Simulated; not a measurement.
# The self-interstitial Ge_i (6-fold void) in ThGeO4 (I4_1/amd) at charge +3

Aim: the structure, spin and electronic states of Ge_i (6-fold void) in ThGeO4 (I4_1/amd) with charge +3. The model is a cell of 48 host atoms with 1 Ge put in.

Program: an electronic-structure code. Level of theory: plane-wave PAW DFT, PBEsol; relaxation and single points of a defect supercell at fixed charge in a uniform background. Results are calculated unless marked as measured.

### Step 1. The starting structure

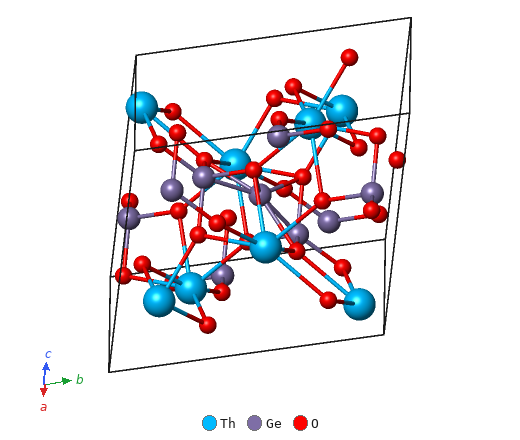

Start, viewed slightly off an axis; thorium blue, germanium purple, oxygen red. Bonds to atoms that aren't drawn are left out.

The cell holds 49 atoms: 8 Th, 9 Ge and 32 O. Its edges and angles: a = 9.748 Å, b = 9.748 Å, c = 10.235 Å, α = 58.3°, β = 58.3°, γ = 63.3°. It derives from ThGeO4 (space group I4_1/amd). Nearest the centre at fractional (0.906, 0.218, 0.844): Ge49 at 0.00 Å, Ge13 at 2.04 Å, Ge12 at 2.04 Å, O36 at 2.04 Å, O27 at 2.04 Å, O32 at 2.09 Å, O41 at 2.09 Å, O45 at 2.56 Å. The cell carries charge +3.

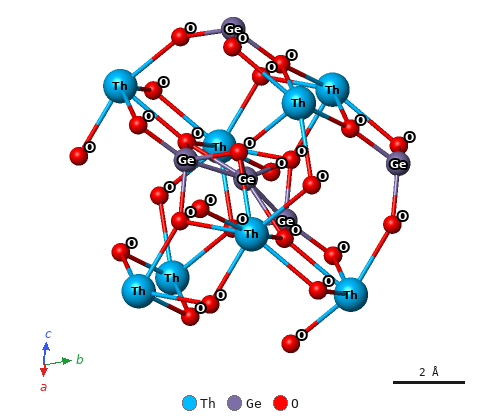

The atoms within 5 Å of the centre.

Screening for the image-charge correction: ε∞ = (3.93, 3.93, 4.27), ε0 = (14.55, 14.55, 13.71), from a response run on this crystal (DFPT, PBEsol) at that run's own cell.

The cell's shortest repeat is 9.7 Å.

The run is spin-polarised, with the moment locked to 1 μB.

### Step 2. Geometry, PBEsol

Random displacements of about 0.05 Å break the site symmetry at the start, so that the relaxation can reach a distorted minimum if there is one. Forces are taken at one point at (¼, ¼, ¼). The cell holds 3 electrons fewer than the neutral one, with a uniform background that keeps it neutral on the whole. The electron count is odd, so at least one spin is unpaired; this run locks the moment at 1 μB.

Contents of qp3_M1.relax/input.yaml:

```yaml
crystal:
  lattice:
    - [0.0, 7.23753662, 6.53044721]
    - [7.23753662, 0.0, 6.53044721]
    - [7.23753662, 7.23753662, 0.0]
  atoms:
    - { symbol: Th, position: [0.0, 0.0, 0.5] }
    - { symbol: Th, position: [0.25, 0.25, 0.75] }
    - { symbol: Th, position: [0.5, 0.5, 0.0] }
    - { symbol: Th, position: [0.75, 0.75, 0.25] }
    - { symbol: Th, position: [0.125, 0.625, 0.375] }
    - { symbol: Th, position: [0.375, 0.875, 0.625] }
    - { symbol: Th, position: [0.625, 0.125, 0.875] }
    - { symbol: Th, position: [0.875, 0.375, 0.125] }
    - { symbol: Ge, position: [0.125, 0.625, 0.875] }
    - { symbol: Ge, position: [0.375, 0.875, 0.125] }
    - { symbol: Ge, position: [0.625, 0.125, 0.375] }
    - { symbol: Ge, position: [0.875, 0.375, 0.625] }
    - { symbol: Ge, position: [0.0, 0.0, 0.0] }
    - { symbol: Ge, position: [0.25, 0.25, 0.25] }
    - { symbol: Ge, position: [0.5, 0.5, 0.5] }
    - { symbol: Ge, position: [0.75, 0.75, 0.75] }
    - { symbol: O, position: [0.00179468, 0.81917169, 0.18082831] }
    - { symbol: O, position: [0.25179468, 0.06917169, 0.43082831] }
    - { symbol: O, position: [0.50179468, 0.31917169, 0.68082831] }
    - { symbol: O, position: [0.75179468, 0.56917169, 0.93082831] }
    - { symbol: O, position: [0.12679468, 0.44417169, 0.87320532] }
    - { symbol: O, position: [0.37679468, 0.69417169, 0.12320532] }
    - { symbol: O, position: [0.62679468, 0.94417169, 0.37320532] }
    - { symbol: O, position: [0.87679468, 0.19417169, 0.62320532] }
    - { symbol: O, position: [0.19417169, 0.87679468, 0.30582831] }
    - { symbol: O, position: [0.44417169, 0.12679468, 0.55582831] }
    - { symbol: O, position: [0.69417169, 0.37679468, 0.80582831] }
    - { symbol: O, position: [0.94417169, 0.62679468, 0.05582831] }
    - { symbol: O, position: [0.06917169, 0.25179468, 0.24820532] }
    - { symbol: O, position: [0.31917169, 0.50179468, 0.49820532] }
    - { symbol: O, position: [0.56917169, 0.75179468, 0.74820532] }
    - { symbol: O, position: [0.81917169, 0.00179468, 0.99820532] }
    - { symbol: O, position: [0.24820532, 0.43082831, 0.25179468] }
    - { symbol: O, position: [0.49820532, 0.68082831, 0.50179468] }
    - { symbol: O, position: [0.74820532, 0.93082831, 0.75179468] }
    - { symbol: O, position: [0.99820532, 0.18082831, 0.00179468] }
    - { symbol: O, position: [0.12320532, 0.80582831, 0.69417169] }
    - { symbol: O, position: [0.37320532, 0.05582831, 0.94417169] }
    - { symbol: O, position: [0.62320532, 0.30582831, 0.19417169] }
    - { symbol: O, position: [0.87320532, 0.55582831, 0.44417169] }
    - { symbol: O, position: [0.05582831, 0.37320532, 0.62679468] }
    - { symbol: O, position: [0.30582831, 0.62320532, 0.87679468] }
    - { symbol: O, position: [0.55582831, 0.87320532, 0.12679468] }
    - { symbol: O, position: [0.80582831, 0.12320532, 0.37679468] }
    - { symbol: O, position: [0.18082831, 0.99820532, 0.81917169] }
    - { symbol: O, position: [0.43082831, 0.24820532, 0.06917169] }
    - { symbol: O, position: [0.68082831, 0.49820532, 0.31917169] }
    - { symbol: O, position: [0.93082831, 0.74820532, 0.56917169] }
    - { symbol: Ge, position: [0.9065, 0.2185, 0.8435] }
  host:
    repeats: [1, 1, 1]
    atoms:
      - { symbol: Th, position: [0.0, 0.0, 0.5] }
      - { symbol: Th, position: [0.25, 0.25, 0.75] }
      # ... 46 more atoms of the perfect host
total_charge: 3
basis:
  ecutwfc: 420
  xc_grid: 2
hamiltonian:
  xc: pbesol
kpoints:
  mp_grid: { grid: [1, 1, 1], shift: [0.25, 0.25, 0.25] }
magnetization:
  spin_polarized: true
  initial_magnetization: 1
  spin_locking: { lock_magnetization: hard }
scf:
  occupations: { method: fixed }
  max_iter: 100
output:
  forces: true
  charged_corrections:
    epsilon: [3.93, 3.93, 4.27]
    static_epsilon: [14.55, 14.55, 13.71]
    defect_position: [0.9065, 0.2185, 0.8435]
relax:
  f_tol: 0.02
  max_steps: 80
  random_displacement: { amplitude: 0.05, seed: 9894 }
checkpoint:
  write: "../qp3_M1.relax.run"
  compress: false
  write_wavefunctions: true
  write_every: 100000
```

Command:

```
dft run input.yaml --threads 4 --pin off --max-ram 7536MiB --backend cpu --events-out ev --progress --plain --runs-dir out
```

Numbers of over 12 decimals in the logs are rounded to 6 here.

What it wrote:

```text
[... repeated set-up lines and file paths are left out, and long positions are rounded to six places ...]
Engine: dft, aarch64-unknown-linux-gnu
Pseudopotentials: kind: paw
Pseudopotential: Th, paw, valence charge 12, recommended cutoff 420 eV (normal), Th.paw
Pseudopotential: Ge, paw, valence charge 14, recommended cutoff 420 eV (normal), Ge.paw
Pseudopotential: O, paw, valence charge 6, recommended cutoff 420 eV (normal), O.paw
Functional definition: PBEsol
  exchange = pbesol_x
  correlation = pbesol_c
Crystal: 49 atoms, lattice volume = 684.155 Å³
Basis set: ecut = 420 eV, 13357 PW (Γ), exchange–correlation on 144×144×144 points (8 copies of the dense FFT grid, shifted against one another)
Bands: 255, of which v1, the nominal top of the filled ones, is band 206 counted from 1 (205 counted from 0)
Symmetry: 1 space group operations
k-points: 1
Non-local potential: Th, projectors of the file, l = 0: 3, l = 1: 2, l = 2: 2, l = 3: 3
Non-local potential: Ge, projectors of the file, l = 0: 2, l = 1: 2, l = 2: 3, l = 3: 1
Non-local potential: O, projectors of the file, l = 0: 2, l = 1: 2, l = 2: 1
PAW form: soft (Blöchl's): semilocal exchange-correlation on the pseudo side does not see the compensation charge
PAW frozen core: Th, regenerated for the run's functional, and the local potential with it (the file was generated under x = pbe(κ = 0.804, μ = 0.219515), c = pbe(β = 0.066725))
PAW frozen core: Ge, regenerated for the run's functional, and the local potential with it (the file was generated under x = pbe(κ = 0.804, μ = 0.219515), c = pbe(β = 0.066725))
PAW frozen core: O, regenerated for the run's functional, and the local potential with it (the file was generated under x = pbe(κ = 0.804, μ = 0.219515), c = pbe(β = 0.066725))
PAW one-centre angular grid: Th, 590 points (default); XC on 64 Gauss nodes
PAW one-centre angular grid: Ge, 590 points (default); XC on 64 Gauss nodes
PAW one-centre angular grid: O, 110 points (default); XC on 64 Gauss nodes
Initial density: superposition of atomic densities (chi_scale 0.1, normalization cell, long waves kept (reshape's long-wave potential 0.15 eV rms))
Starting moments: Σ|m| = 1 μB on 49 of 49 sites
Initial wavefunctions: pseudopotential atomic-orbital guess
Functional: x = pbesol(κ = 0.804, μ = 0.123457), c = pbesol(β = 0.046)
SCF iter   1: F=—  HF=-160763.136768 eV  |F-HF|=—  |Δ(HF+E_count)|=         —  Δρ=3.77e-2 (↑3.54e-2 ↓3.77e-2)  dr2=3.73e1  dr2_m=1.15e-1  M=1.000 μB ∫|m|=1.069 μB  β_m=0.30  ethr=3.10e-3  ⟨swp⟩=4.0  Hψ=1782  notcnv=0  defer=34
preconditioner: auto → Resta (q_TF=auto, 2.506 Å⁻¹)  ε∞=4.3  [insulator: Δε(μ)=0.135 eV  Ē_g=15.429 eV  n_scr=172 (ndim 8)  ℏωp=27.9 eV  f_vac=0.000  ε∞_Penn≈4.3]
spin=Collinear: Resta preconditioning applied to the charge; magnetization (m = ρ↑ − ρ↓) channel mixes plain (no charge-response kernel on spin).
SCF iter   2: F=—  HF=-160756.639824 eV  |F-HF|=—  |Δ(HF+E_count)|=    6.50e0  Δρ=2.55e-2 (↑2.44e-2 ↓2.55e-2)  dr2=1.86e1  dr2_m=4.68e-2  M=1.000 μB ∫|m|=1.063 μB  β_m=0.57  ethr=3.10e-3  ⟨swp⟩=2.0  Hψ=743  notcnv=0  defer=94
SCF iter   3: F=—  HF=-160752.797615 eV  |F-HF|=—  |Δ(HF+E_count)|=    3.84e0  Δρ=2.05e-2 (↑1.08e-2 ↓2.05e-2)  dr2=7.56e0  dr2_m=2.61e-1  M=1.000 μB ∫|m|=1.209 μB  β_m=0.49  ethr=3.10e-3  ⟨swp⟩=4.0  Hψ=1091  notcnv=0  defer=95
SCF iter   4: F=—  HF=-160751.429619 eV  |F-HF|=—  |Δ(HF+E_count)|=    1.37e0  Δρ=9.82e-3 (↑3.34e-3 ↓9.82e-3)  dr2=1.62e0  dr2_m=1.39e-1  M=1.000 μB ∫|m|=1.190 μB  β_m=0.72  ethr=1.84e-3  ⟨swp⟩=3.0  Hψ=743  notcnv=0  defer=94
SCF iter   5: F=—  HF=-160751.268641 eV  |F-HF|=—  |Δ(HF+E_count)|=   1.61e-1  Δρ=3.33e-3 (↑1.98e-3 ↓3.33e-3)  dr2=1.99e-1  dr2_m=1.08e-2  M=1.000 μB ∫|m|=1.137 μB  β_m=0.75  ethr=3.95e-4  ⟨swp⟩=3.0  Hψ=684  notcnv=0  defer=95
SCF iter   6: F=—  HF=-160751.283656 eV  |F-HF|=—  |Δ(HF+E_count)|=   1.50e-2  Δρ=2.51e-3 (↑1.40e-3 ↓2.51e-3)  dr2=9.19e-2  dr2_m=7.74e-3  M=1.000 μB ∫|m|=1.126 μB  β_m=0.77  ethr=4.84e-5  ⟨swp⟩=3.0  Hψ=888  notcnv=0  defer=95
SCF iter   7: F=—  HF=-160751.285423 eV  |F-HF|=—  |Δ(HF+E_count)|=   1.77e-3  Δρ=1.20e-3 (↑8.89e-4 ↓1.20e-3)  dr2=2.66e-2  dr2_m=5.33e-4  M=1.000 μB ∫|m|=1.129 μB  β_m=0.67  ethr=2.24e-5  ⟨swp⟩=3.0  Hψ=823  notcnv=0  defer=95
SCF iter   8: F=—  HF=-160751.284140 eV  |F-HF|=—  |Δ(HF+E_count)|=   1.28e-3  Δρ=9.58e-4 (↑3.30e-4 ↓9.58e-4)  dr2=1.33e-2  dr2_m=9.77e-4  M=1.000 μB ∫|m|=1.126 μB  β_m=0.57  ethr=6.48e-6  ⟨swp⟩=3.0  Hψ=730  notcnv=0  defer=95
SCF iter   9: F=—  HF=-160751.284660 eV  |F-HF|=—  |Δ(HF+E_count)|=   5.20e-4  Δρ=9.75e-4 (↑1.29e-4 ↓9.75e-4)  dr2=9.99e-3  dr2_m=1.33e-3  M=1.000 μB ∫|m|=1.131 μB  β_m=0.53  ethr=3.23e-6  ⟨swp⟩=2.0  Hψ=627  notcnv=0  defer=95
SCF iter  10: F=—  HF=-160751.285038 eV  |F-HF|=—  |Δ(HF+E_count)|=   3.77e-4  Δρ=5.03e-4 (↑9.19e-5 ↓5.03e-4)  dr2=2.78e-3  dr2_m=3.56e-4  M=1.000 μB ∫|m|=1.129 μB  β_m=0.74  ethr=2.43e-6  ⟨swp⟩=1.0  Hψ=530  notcnv=0  defer=94
SCF iter  11: F=—  HF=-160751.285084 eV  |F-HF|=—  |Δ(HF+E_count)|=   4.60e-5  Δρ=9.86e-5 (↑6.97e-5 ↓9.86e-5)  dr2=1.82e-4  dr2_m=6.04e-6  M=1.000 μB ∫|m|=1.127 μB  β_m=0.61  ethr=6.77e-7  ⟨swp⟩=1.5  Hψ=502  notcnv=0  defer=95
SCF iter  12: F=—  HF=-160751.285078 eV  |F-HF|=—  |Δ(HF+E_count)|=   6.14e-6  Δρ=4.04e-5 (↑1.40e-5 ↓4.04e-5)  dr2=2.55e-5  dr2_m=2.34e-6  M=1.000 μB ∫|m|=1.127 μB  β_m=0.65  ethr=4.42e-8  ⟨swp⟩=2.0  Hψ=780  notcnv=0  defer=95
SCF iter  13: F=—  HF=-160751.285081 eV  |F-HF|=—  |Δ(HF+E_count)|=   3.20e-6  Δρ=1.46e-5 (↑1.14e-5 ↓1.46e-5)  dr2=3.98e-6  dr2_m=1.47e-7  M=1.000 μB ∫|m|=1.127 μB  β_m=0.60  ethr=2.43e-9  ⟨swp⟩=3.5  Hψ=1328  notcnv=0
SCF iter  14: F=—  HF=-160751.285081 eV  |F-HF|=—  |Δ(HF+E_count)|=   4.31e-7  Δρ=7.67e-6 (↑2.70e-6 ↓7.67e-6)  dr2=9.01e-7  dr2_m=7.71e-8  M=1.000 μB ∫|m|=1.127 μB  β_m=0.67  ethr=9.70e-10  ⟨swp⟩=3.0  Hψ=1234  notcnv=0
SCF iter  15: F=-160751.285081 eV  HF=-160751.285081 eV  |F-HF|=3.29e-8  |Δ(HF+E_count)|=   9.62e-8  Δρ=2.57e-6 (↑1.93e-6 ↓2.57e-6)  dr2=1.26e-7  dr2_m=4.41e-9  M=1.000 μB ∫|m|=1.127 μB  ethr=2.19e-10  ⟨swp⟩=2.0  Hψ=913  notcnv=0
SCF 1 converged in 15 iterations: F = -160751.285081 eV  dr2 = 1.26e-7
  greatest PAW one-centre occupation: 0.999 electrons in one spin orbital (limit 2), on the Ge atom at site 48 (counted from 0), in its partial waves of l = 2
relax step   1: F+E_penalty+E_count = -160751.28508132 eV  Δ(F+E_penalty+E_count) = +0.000e0 eV  max|allowed force component| = 1.051e1 eV/Å  Δτ_max = 0.0000 Å  (15 SCF iters, dr2 threshold 1.00e-5 eV, accepted)
[... the SCF cycles and remarks between the steps are left out from here to the last step ...]
[...]
relax step   9: F+E_penalty+E_count = -160759.28983126 eV  Δ(F+E_penalty+E_count) = -9.101e-2 eV  max|allowed force component| = 1.579e-1 eV/Å  Δτ_max = 0.0589 Å  (5 SCF iters, dr2 threshold 1.00e-4 eV, accepted)
relax step  10: F+E_penalty+E_count = -160759.28119131 eV  Δ(F+E_penalty+E_count) = +8.640e-3 eV  max|allowed force component| = 1.866e-1 eV/Å  Δτ_max = 0.0607 Å  (7 SCF iters, dr2 threshold 1.56e-6 eV, rejected (line search))
relax step  11: F+E_penalty+E_count = -160759.30284437 eV  Δ(F+E_penalty+E_count) = -1.301e-2 eV  max|allowed force component| = 4.007e-2 eV/Å  Δτ_max = 0.0303 Å  (9 SCF iters, accepted)
relax step  12: F+E_penalty+E_count = -160759.30347329 eV  Δ(F+E_penalty+E_count) = -6.289e-4 eV  max|allowed force component| = 4.756e-2 eV/Å  Δτ_max = 0.0206 Å  (8 SCF iters, accepted)
SCF iter   1: F=—  HF=-160759.303363 eV  |F-HF|=—  |Δ(HF+E_count)|=         —  Δρ=3.16e-4 (↑2.32e-4 ↓3.16e-4)  dr2=7.91e-4  dr2_m=4.06e-5  M=1.000 μB ∫|m|=1.105 μB  β_m=0.30  ethr=1.84e-6  ⟨swp⟩=4.5  Hψ=1094  notcnv=0  defer=95
SCF iter   2: F=—  HF=-160759.303236 eV  |F-HF|=—  |Δ(HF+E_count)|=   1.27e-4  Δρ=2.14e-4 (↑1.58e-4 ↓2.14e-4)  dr2=3.34e-4  dr2_m=2.01e-5  M=1.000 μB ∫|m|=1.105 μB  β_m=0.56  ethr=1.92e-7  ⟨swp⟩=2.0  Hψ=829  notcnv=0  defer=94
SCF iter   3: F=—  HF=-160759.303172 eV  |F-HF|=—  |Δ(HF+E_count)|=   6.47e-5  Δρ=4.36e-5 (↑3.56e-5 ↓4.36e-5)  dr2=3.27e-5  dr2_m=6.62e-7  M=1.000 μB ∫|m|=1.105 μB  β_m=0.54  ethr=8.13e-8  ⟨swp⟩=2.0  Hψ=760  notcnv=0  defer=89
SCF iter   4: F=—  HF=-160759.303878 eV  |F-HF|=—  |Δ(HF+E_count)|=   7.07e-4  Δρ=1.12e-5 (↑1.07e-5 ↓1.12e-5)  dr2=3.16e-6  dr2_m=4.71e-8  M=1.000 μB ∫|m|=1.105 μB  β_m=0.76  ethr=7.96e-9  ⟨swp⟩=2.0  Hψ=811  notcnv=0  defer=89
SCF iter   5: F=—  HF=-160759.303879 eV  |F-HF|=—  |Δ(HF+E_count)|=   7.29e-7  Δρ=7.26e-6 (↑6.72e-6 ↓7.26e-6)  dr2=1.15e-6  dr2_m=4.08e-9  M=1.000 μB ∫|m|=1.105 μB  β_m=0.64  ethr=7.69e-10  ⟨swp⟩=2.5  Hψ=760  notcnv=0  defer=89
iter 6 did not close the SCF: its close was put off for a magnetic moment that had not settled (scf_convergence_deferred on its scf_iter line)
SCF iter   6: F=-160759.303879 eV  HF=-160759.303879 eV  |F-HF|=1.88e-8  |Δ(HF+E_count)|=   2.10e-7  Δρ=1.64e-6 (↑1.64e-6 ↓1.48e-6)  dr2=6.08e-8  dr2_m=1.40e-9  M=1.000 μB ∫|m|=1.105 μB  β_m=0.76  ethr=2.43e-11  ⟨swp⟩=2.5  Hψ=1656  notcnv=0
SCF iter   7: F=-160759.303879 eV  HF=-160759.303879 eV  |F-HF|=4.66e-9  |Δ(HF+E_count)|=   3.25e-8  Δρ=7.93e-7 (↑7.80e-7 ↓7.93e-7)  dr2=1.59e-8  dr2_m=6.88e-11  M=1.000 μB ∫|m|=1.105 μB  ethr=1.48e-11  ⟨swp⟩=1.5  Hψ=1335  notcnv=0
SCF 13 converged in 7 iterations: F = -160759.303879 eV  dr2 = 1.59e-8
relax step  13: F+E_penalty+E_count = -160759.30387879 eV  Δ(F+E_penalty+E_count) = -4.055e-4 eV  max|allowed force component| = 1.749e-2 eV/Å  Δτ_max = 0.0083 Å  (7 SCF iters, accepted)
NSCF: frozen V_eff on 1 k-points
the band table was solved once a step of the walk had ended and its energy, with any forces and stress, was formed, with the checks that follow a solve (2411 applications of the Hamiltonian). They found nothing against the state; [...]
SCF converged after 7 iterations
Stability checked in part: among states of this total moment the steps that led to this state did not find it unstable. No probe was made; neither looks for a lower state of another moment (fixed_total_moment; see scf.lower_state_search)
Magnetization: 1.0000 μB (206.0000 up, 205.0000 down)
Absolute magnetization: 1.0676 μB (∫|ρ↑−ρ↓|, with the PAW one-centre terms)
Spin contamination: 0.0009 ħ² per cell (⟨S²⟩ above its minimum at these occupations)
Per-site moments (μB) at R_I (Å): [(0.000555637, 0.952686), (0.00301296, 0.949403), (0.000241712, 0.925461), [... 46 left out ...]
Free energy (F): -160759.303879 eV
Harris-Foulkes:  -160759.303879 eV  (|F-HF|=4.66e-9)
Internal energy: -160759.303879 eV  (E = F + TS)
E sigma→0 (E₀):  -160759.303879 eV
Fermi energy:    10.225666 (↑ 10.225666, ↓ 8.066906) eV
--- Per-component energies (eV) ---
  E_band       = -1567.996340
  E_kinetic    = 8399.735028
  E_local      = -39169.269045  (includes V_loc(G=0)·N_el)
  E_nonlocal   = 6642.261273
  E_hartree    = 15972.964951
  E_xc         = -6078.046734
  E_vxc        = -4975.672154  (∫ρ·V_xc dr)
  E_paw        = -117716.837065  (= ΣΔE_a)
  E_vpaw       = -4411.061708  (= ΣTr[D̂ρ^β])
  E_aug_tail   = 0.080052  (compensation charges beyond the density's cutoff)
  E_ewald      = -28820.681608
  E_core_change = 10.489268  (= ΣΔE_core)
  E_smearing   = -0.000000  (= −TS)
  E_closure    = 0.000000  (closes the sum)
  E_deformation_potential = 53.145447  (in the stress; not in F)
  Σ components = -160759.303879   (vs F -160759.303879, Δ=0.00e0)
--- Forces (eV/Å), atoms counted from 1 ---
  atom   1  Th    -0.00167986     0.00073935     0.00574546
  atom   2  Th     0.00760895    -0.00408348    -0.00342349
  [... 4 atoms left out ...]
  atom   7  Th    -0.00157129    -0.00870853    -0.00302277
  [... 4 atoms left out ...]
  atom  12  Ge    -0.00314657    -0.00029495    -0.00520130
  atom  13  Ge     0.00005029     0.00021237     0.00586744
  [... 10 atoms left out ...]
  atom  24  O      0.00170339     0.00222320    -0.00000750
  [... 2 atoms left out ...]
  atom  27  O      0.00095603    -0.00063878    -0.00066799
  [... 4 atoms left out ...]
  atom  32  O     -0.00521376     0.00403373    -0.00476511
  [... 3 atoms left out ...]
  atom  36  O     -0.00490682    -0.00997657    -0.00280812
  [... 4 atoms left out ...]
  atom  41  O      0.00078616     0.00458225     0.00628011
  [... 3 atoms left out ...]
  atom  45  O      0.00723411     0.00103729    -0.00245839
  [... 3 atoms left out ...]
  atom  49  Ge     0.00579520     0.00563545    -0.00524752
  max |Σ_I F_I| component: 3.02e-5 eV/Å
--- Charged-cell corrections in eV (Makov–Payne, q = +3.000 e, ε = [14.550, 14.550, 13.710]) ---
  F (periodic)     = -160759.303879  (uncorrected; the corrections below are reported, never added to it)
  E_corr1          = +1.488938  (monopole, q²α_M/2ε̄L, of the cell on which ε is isotropic)
  F Makov-Payne    = -160757.814941  (F + E_corr1; no measured alignment; for a localised charge, not one spread in a band: unchecked)
  no potential alignment in this run, which stands beside a crystal: run the host's input off dft write-host-input, and read the two finished runs by dft place-levels (neither reads a slab, a wire or a sheet, whose cell leaves a vacuum)
--- Band table (eV) ---
  k-point 0 ↑: bands = ["-28.3509", "-28.3350", "-28.3210", "-28.3128", [... 247 left out ...] "14.2742", "14.2969", "14.3342", "14.3476"]
  k-point 0 ↓: bands = ["-28.3485", "-28.3332", "-28.3191", "-28.3106", [... 247 left out ...] "14.2791", "14.3018", "14.3386", "14.3566"]
--- Relaxed structure (13 steps of the walk, 12 accepted, 0 SCFs on fresh bases) ---
  F+E_penalty+E_count = -160759.30387879 eV   max|allowed force component| = 1.749e-2 eV/Å
  atoms:
    - { symbol: Th, position: [0.002264, -0.006859, 0.500325] }
    - { symbol: Th, position: [0.264235, 0.246844, 0.745085] }
    [... 4 atoms left out ...]
    - { symbol: Th, position: [0.620015, 0.119646, 0.872255] }
    [... 4 atoms left out ...]
    - { symbol: Ge, position: [0.867330, 0.374743, 0.602874] }
    - { symbol: Ge, position: [0.029616, -0.021456, -9.388632784527225e-5] }
    [... 10 atoms left out ...]
    - { symbol: O, position: [0.863026, 0.193278, 0.615706] }
    [... 2 atoms left out ...]
    - { symbol: O, position: [0.686988, 0.384311, 0.791827] }
    [... 4 atoms left out ...]
    - { symbol: O, position: [0.835330, 0.058786, 0.972031] }
    [... 3 atoms left out ...]
    - { symbol: O, position: [1.011099, 0.168354, 0.008713] }
    [... 4 atoms left out ...]
    - { symbol: O, position: [0.008420, 0.346696, 0.684625] }
    [... 3 atoms left out ...]
    - { symbol: O, position: [0.203215, 0.990989, 0.818877] }
    [... 3 atoms left out ...]
    - { symbol: Ge, position: [0.834679, 0.292056, 0.914948] }
```

Run time: 3.2 min. Hardware: 4 threads of Arm Neoverse V2, shared host; peak memory 2.2 GiB; 13 min of CPU time.

(Part 1 of 2 ends here.)

[Logs are printed without paths, hosts, clocks, repeated set-up lines and the standing remarks that a program may print on its own settings, such as how far it seeks lower states.]

[Hosts, paths, dates, database ids (printed as entryN), source tags and the programs' standing remarks are cut or masked in the printed files.]

[A defect's name tells the site on which it was built; relaxed atoms can leave that site.]

[For some hosts the program warned that the k-mesh of the response run may be too coarse for force constants and the static dielectric constant; such warnings are not shown here.]
